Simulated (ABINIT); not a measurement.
# KF (Pm-3m): G0W0 in ABINIT against the bands in the screening

Aim: move the bands in the screening of a G0W0 run on KF (Pm-3m) over a wide range.

Main program and level: ABINIT 10.8.3; LDA and many-body steps on it, plane waves.

**1. The structure**

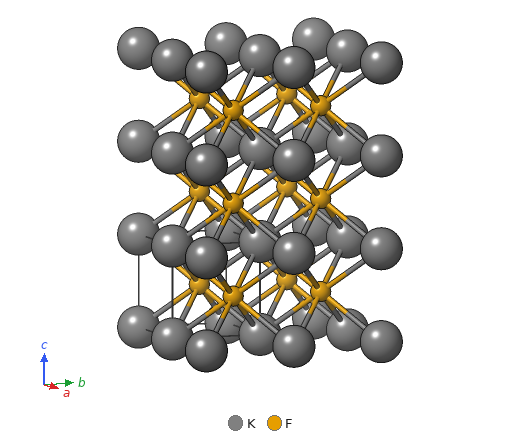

Start, viewed slightly off an axis; potassium grey, fluorine orange. 2×2×3 cells are drawn. Some periodic images of atoms are drawn too.

The cell and positions are those that the Materials Project relaxed with its own functionals (PBE, PBE+U or r2SCAN), kept fixed. This is not the form that KF usually takes at ambient conditions.

**2. Screening, 4×4×4 mesh, 16 bands, screening to 106.1 eV**

This step: ABINIT 10.8.3; RPA screening on LDA, plane waves, norm-conserving pseudopotentials.

The RPA dielectric matrix is built and inverted for each q.

The input, run.abi:

```
acell 3*1.0 Angstrom
rprim 
  3.258955000000 0.000000000000 0.000000000000
  0.000000000000 3.258955000000 0.000000000000
  0.000000000000 0.000000000000 3.258955000000
ntypat 2
znucl 19 9
natom 2
typat 1 2
xred 
  0.000000000000 0.000000000000 0.000000000000
  0.500000000000 0.500000000000 0.500000000000
pp_dirpath "pseudos"
pseudos "K.upf, F.upf"
ecut 36
ngkpt 4 4 4
nshiftk 1
shiftk 0 0 0
kptopt 1
chksymbreak 0
istwfk *1
occopt 1
irdwfk 1
optdriver 3
nband 16
ecuteps 3.9
inclvkb 2
awtr 1
symchi 1
indata_prefix "in"
outdata_prefix "out"
tmpdata_prefix "tmp"
```

On the command line:

```bash
OMP_NUM_THREADS=1 mpirun -n 4 abinit run.abi > log
```

What it wrote:

```text
.Version 10.8.3 of ABINIT. v10.8.2 released Aug 2026.

 Symmetries : space group Pm -3 m (#221); Bravais cP (primitive cubic)
[... echo of the input left out ...]
== DATASET  1 ==================================================================
-   mpi_nproc: 4, omp_nthreads: 1 (-1 if OMP is not activated)

--- !DatasetInfo
iteration_state: {dtset: 1, }
dimensions: {natom: 2, nkpt: 10, mband: 16, nsppol: 1, nspinor: 1, nspden: 1, mpw: 2469, }
cutoff_energies: {ecut:  36.0, pawecutdg:  -1.0, }
electrons: {nelect:   1.60000000E+01, charge:   0.00000000E+00, occopt:   1.00000000E+00, tsmear:   1.00000000E-02, }

 SCREENING: Calculation of the susceptibility and dielectric matrices

 Based on a program developped by R.W. Godby, V. Olevano, G. Onida, and L. Reining.
 Incorporated in ABINIT by V. Olevano, G.-M. Rignanese, and M. Torrent.
.Using double precision arithmetic ; gwpc =  8

[... cell and pseudopotentials left out ...]
--------------------------------------------------------------------------------

 ==== K-mesh for the wavefunctions ====
 Number of points in the irreducible wedge :    10
[... list of points left out ...]
 Together with 48 symmetry operations and time-reversal symmetry
 yields    64 points in the full Brillouin Zone.

 ==== Q-mesh for the screening function ====
 Number of points in the irreducible wedge :    10
[... list of points left out ...]
 Together with 48 symmetry operations and time-reversal symmetry
 yields    64 points in the full Brillouin Zone.

 setmesh: FFT mesh size selected  =    24x   24x   24
          total number of points  =        13824

 vcoul_init : cutoff-mode = AUXILIARY_FUNCTION
 q-points for optical limit:   1
     1)      0.000010    0.000020    0.000030

- screening: taking advantage of time-reversal symmetry
- Maximum band index for partially occupied states nbvw = 8
- Remaining bands to be divided among processors   nbcw = 8
- Number of bands treated by each node ~2

 Number of electrons calculated from density =   16.0000; Expected =   16.0000
 average of density, n =  0.068500
 r_s =    1.5161
 omega_plasma =   25.2464 [eV]

 calculating chi0 at frequencies [eV] :
  1    0.000000E+00    0.000000E+00
  2    0.000000E+00    2.524642E+01

--------------------------------------------------------------------------------
  q-point number  1        q = ( 0.000000, 0.000000, 0.000000) [r.l.u.]
--------------------------------------------------------------------------------
[... chi0 elements left out ...]
 For q-point:  0.000010 0.000020 0.000030
  dielectric constant =   1.9887
  dielectric constant without local fields =   2.1591

  Average fulfillment of the sum rule on Im[epsilon] for q-point    1 :     16.64  [%]
[... wings left out ...]
  q-point number  2        q = ( 0.250000, 0.000000, 0.000000) [r.l.u.]
--------------------------------------------------------------------------------
[... chi0 elements left out ...]
  Average fulfillment of the sum rule on Im[epsilon] for q-point    2 :     38.03  [%]

 [... 8 further q-points ...]
```

It took 2.8 s on 4 MPI ranks of Arm Neoverse V2, shared host; peak memory 0.1 GiB.

This step gave:

| Quantity | Value |
| --- | --- |
| ε∞ with local fields, on this mesh, along the program's q direction | 1.989 |
| the same without local fields | 2.159 |
| plasma frequency | 25.25 eV |
| plane waves in the screening matrix | 81 |

Local fields lower ε∞ by 8 %. On a Γ-centred mesh this coarse the value itself is usually too large, while a short band sum pulls it down.

**3. 16 bands**

The self-energy is evaluated for the states that the input lists, and the levels follow from it, in one-shot runs by the linearised quasiparticle equation.

This step: G0W0 on LDA, plane waves, norm-conserving pseudopotentials.

Changes to run.abi since step 2:

```diff
@@ -23,8 +23,17 @@
 irdwfk 1
-optdriver 3
-nband 16
+optdriver 4
+nband 27
+gwcalctyp 0
+ecutsigx 36
+symsigma 1
+nkptgw 2
+kptgw 
+  0.5000000000 0.5000000000 0.0000000000
+  0.0000000000 0.0000000000 0.0000000000
+bdgw 
+  6 10
+  6 11
 ecuteps 3.9
-inclvkb 2
-awtr 1
-symchi 1
+irdscr 1
+ppmodel 1
 indata_prefix "in"
```

What it wrote:

```text
.Version 10.8.3 of ABINIT. v10.8.2 released Aug 2026.

 Symmetries : space group Pm -3 m (#221); Bravais cP (primitive cubic)
[... echo of the input left out ...]
== DATASET  1 ==================================================================
-   mpi_nproc: 4, omp_nthreads: 1 (-1 if OMP is not activated)

--- !DatasetInfo
iteration_state: {dtset: 1, }
dimensions: {natom: 2, nkpt: 10, mband: 27, nsppol: 1, nspinor: 1, nspden: 1, mpw: 2469, }
cutoff_energies: {ecut:  36.0, pawecutdg:  -1.0, }
electrons: {nelect:   1.60000000E+01, charge:   0.00000000E+00, occopt:   1.00000000E+00, tsmear:   1.00000000E-02, }

 SIGMA: Calculation of the GW corrections

 Based on a program developped by R.W. Godby, V. Olevano, G. Onida, and L. Reining.
 Incorporated in ABINIT by V. Olevano, G.-M. Rignanese, and M. Torrent.
.Using double precision arithmetic ; gwpc =  8

[... cell and pseudopotentials left out ...]
--------------------------------------------------------------------------------

 ==== K-mesh for the wavefunctions ====
 Number of points in the irreducible wedge :    10
[... list of points left out ...]
 Together with 48 symmetry operations and time-reversal symmetry
 yields    64 points in the full Brillouin Zone.

 ==== Q-mesh for screening function ====
 Number of points in the irreducible wedge :    10
[... list of points left out ...]
 Together with 48 symmetry operations and time-reversal symmetry
 yields    64 points in the full Brillouin Zone.

 vcoul_init : cutoff-mode = AUXILIARY_FUNCTION
 q-points for optical limit:   1
     1)      0.000010    0.000020    0.000030
 setmesh: FFT mesh size selected  =    36x   36x   36
          total number of points  =        46656

 Number of electrons calculated from density =   16.0000; Expected =   16.0000
 average of density, n =  0.068500
 r_s =    1.5161
 omega_plasma =   25.2464 [eV]

 === KS Band Gaps ===
  >>>> For spin  1
   Minimum direct gap =   5.9874 [eV], located at k-point      :   0.0000  0.0000  0.0000
   Fundamental gap    =   5.9367 [eV], Top of valence bands at :   0.5000  0.5000  0.0000
                                       Bottom of conduction at :   0.0000  0.0000  0.0000
 SIGMA fundamental parameters:
 PLASMON POLE MODEL  1
 number of plane-waves for SigmaX                 2469
 number of plane-waves for SigmaC and W             81
 number of plane-waves for wavefunctions          2469
 number of bands                                    27
 number of independent spin polarizations            1
 number of spinorial components                      1
 number of k-points in IBZ                          10
 number of q-points in IBZ                          10
 number of symmetry operations                      48
 number of k-points in BZ                           64
 number of q-points in BZ                           64
 number of frequencies for dSigma/dE                 9
 frequency step for dSigma/dE [eV]                0.25
 number of omega for Sigma on real axis              0
 max omega for Sigma on real axis  [eV]           0.00
 zcut for avoiding poles [eV]                     0.10

 EPSILON^-1 parameters (SCR file):
 dimension of the eps^-1 matrix on file             81
 dimension of the eps^-1 matrix used                81
 number of plane-waves for wavefunctions          2469
 number of bands                                    16
 number of q-points in IBZ                          10
 number of frequencies                               2
 number of real frequencies                          1
 number of imag frequencies                          1

 matrix elements of self-energy operator (all in [eV])

 Perturbative Calculation

--- !SelfEnergy_ee
iteration_state: {dtset: 1, }
kpoint     : [   0.500,    0.500,    0.000, ]
spin       : 1
KS_gap     :    8.292
QP_gap     :   13.734
Delta_QP_KS:    5.442
data: !SigmaeeData |
     Band     E0 <VxcDFT>   SigX SigC(E0)      Z dSigC/dE  Sig(E)    E-E0       E
        6   0.146 -20.671 -28.402   4.840   0.791  -0.265 -22.957  -2.286  -2.140
        7   0.146 -20.671 -28.402   4.840   0.791  -0.265 -22.957  -2.286  -2.140
        8   0.768 -21.873 -29.688   5.031   0.789  -0.268 -24.070  -2.197  -1.429
        9   9.060 -11.169  -5.336  -2.200   0.893  -0.120  -7.924   3.245  12.305
       10   9.526 -10.662  -4.631  -2.399   0.892  -0.122  -7.424   3.239  12.765

--- !SelfEnergy_ee
iteration_state: {dtset: 1, }
kpoint     : [   0.000,    0.000,    0.000, ]
spin       : 1
KS_gap     :    5.987
QP_gap     :   10.580
Delta_QP_KS:    4.592
data: !SigmaeeData |
     Band     E0 <VxcDFT>   SigX SigC(E0)      Z dSigC/dE  Sig(E)    E-E0       E
        6   0.717 -21.747 -29.513   4.977   0.790  -0.266 -23.950  -2.203  -1.486
        7   0.717 -21.747 -29.513   4.977   0.790  -0.266 -23.950  -2.203  -1.486
        8   0.717 -21.747 -29.513   4.977   0.790  -0.266 -23.950  -2.203  -1.486
        9   6.705 -10.046  -4.987  -2.387   0.894  -0.118  -7.656   2.390   9.094
       10   8.882 -10.760  -4.750  -2.258   0.893  -0.120  -7.409   3.351  12.233
       11   8.882 -10.760  -4.750  -2.258   0.893  -0.120  -7.409   3.351  12.233

== END DATASET(S) ==============================================================
================================================================================

 -outvars: echo values of variables after computation  --------
           etotal      0.0000000000E+00
            nband          27
             nkpt          10
          spgroup         221
 [... the other variables as echoed above ...]

 Calculation completed.
```

Wall time 2.5 s (4 MPI ranks); peak memory 0.13 GiB.

This step gave:

```yaml
g0w0_gap_on_the_points_computed: 10.52 eV
starting_gap_on_the_mesh: 5.937 eV
k_of_the_valence_top: 0.5, 0.5, 0
k_of_the_conduction_bottom: 0, 0, 0
z_at_the_valence_top: 0.789
z_at_the_conduction_bottom: 0.894
least_direct_g0w0_gap_on_the_computed_points: 10.58 eV
```

The gap on the mesh goes from 5.94 eV to 10.52 eV, a correction of +4.59 eV.

**4. Screening, 4×4×4 mesh, 27 bands, screening to 106.1 eV**

This step: RPA screening on LDA, plane waves, norm-conserving pseudopotentials.

Changes to run.abi since step 3:

```diff
@@ -23,17 +23,8 @@
 irdwfk 1
-optdriver 4
+optdriver 3
 nband 27
-gwcalctyp 0
-ecutsigx 36
-symsigma 1
-nkptgw 2
-kptgw 
-  0.5000000000 0.5000000000 0.0000000000
-  0.0000000000 0.0000000000 0.0000000000
-bdgw 
-  6 10
-  6 11
 ecuteps 3.9
-irdscr 1
-ppmodel 1
+inclvkb 2
+awtr 1
+symchi 1
 indata_prefix "in"
```

What it wrote:

```text
.Version 10.8.3 of ABINIT. v10.8.2 released Aug 2026.

 Symmetries : space group Pm -3 m (#221); Bravais cP (primitive cubic)
[... echo of the input left out ...]
== DATASET  1 ==================================================================
-   mpi_nproc: 4, omp_nthreads: 1 (-1 if OMP is not activated)

--- !DatasetInfo
iteration_state: {dtset: 1, }
dimensions: {natom: 2, nkpt: 10, mband: 27, nsppol: 1, nspinor: 1, nspden: 1, mpw: 2469, }
cutoff_energies: {ecut:  36.0, pawecutdg:  -1.0, }
electrons: {nelect:   1.60000000E+01, charge:   0.00000000E+00, occopt:   1.00000000E+00, tsmear:   1.00000000E-02, }

 SCREENING: Calculation of the susceptibility and dielectric matrices

 Based on a program developped by R.W. Godby, V. Olevano, G. Onida, and L. Reining.
 Incorporated in ABINIT by V. Olevano, G.-M. Rignanese, and M. Torrent.
.Using double precision arithmetic ; gwpc =  8

[... cell and pseudopotentials left out ...]
--------------------------------------------------------------------------------

 ==== K-mesh for the wavefunctions ====
 Number of points in the irreducible wedge :    10
[... list of points left out ...]
 Together with 48 symmetry operations and time-reversal symmetry
 yields    64 points in the full Brillouin Zone.

 ==== Q-mesh for the screening function ====
 Number of points in the irreducible wedge :    10
[... list of points left out ...]
 Together with 48 symmetry operations and time-reversal symmetry
 yields    64 points in the full Brillouin Zone.

 setmesh: FFT mesh size selected  =    24x   24x   24
          total number of points  =        13824

 vcoul_init : cutoff-mode = AUXILIARY_FUNCTION
 q-points for optical limit:   1
     1)      0.000010    0.000020    0.000030

- screening: taking advantage of time-reversal symmetry
- Maximum band index for partially occupied states nbvw = 8
- Remaining bands to be divided among processors   nbcw = 19
- Number of bands treated by each node ~4

 Number of electrons calculated from density =   16.0000; Expected =   16.0000
 average of density, n =  0.068500
 r_s =    1.5161
 omega_plasma =   25.2464 [eV]

 calculating chi0 at frequencies [eV] :
  1    0.000000E+00    0.000000E+00
  2    0.000000E+00    2.524642E+01

--------------------------------------------------------------------------------
  q-point number  1        q = ( 0.000000, 0.000000, 0.000000) [r.l.u.]
--------------------------------------------------------------------------------
[... chi0 elements left out ...]
 For q-point:  0.000010 0.000020 0.000030
  dielectric constant =   2.0838
  dielectric constant without local fields =   2.2758

  Average fulfillment of the sum rule on Im[epsilon] for q-point    1 :     31.08  [%]
[... wings left out ...]
  q-point number  2        q = ( 0.250000, 0.000000, 0.000000) [r.l.u.]
--------------------------------------------------------------------------------
[... chi0 elements left out ...]
  Average fulfillment of the sum rule on Im[epsilon] for q-point    2 :     51.37  [%]

 [... 8 further q-points ...]
```

Wall time 4 s (4 MPI ranks); peak memory 0.43 GiB.

Numbers from this step:

```yaml
eps_infinity_with_local_fields_on_this_mesh_along_the_program_s_q_direction: 2.084
the_same_without_local_fields: 2.276
plasma_frequency: 25.25 eV
plane_waves_in_the_screening_matrix: 81
```

(Part 1 of 2 ends here.)

[Paths, hosts, dates, memory and timing lines, banners, echoed tables and standing remarks are left out of the program output.]

[Logs are printed without paths, hosts, clocks, repeated set-up lines and the standing remarks that a program may print on its own settings, such as how far it seeks lower states.]

[Runs of the session that timed out or met a known fault of the program may be left out.]

[Hosts, paths, dates, database ids (printed as entryN), source tags and the programs' standing remarks are cut or masked in the printed files.]

[G0W0 gaps are taken among the corrected bands and points alone; a level outside them can change the order at an edge.]

[Where the unnamed code stands beside ABINIT at settings called matched, ABINIT's density can come from a denser mesh and the files from another edition; pairs whose starting gaps differed by over 0.03 eV were left out, so agreement reads better than it is.]
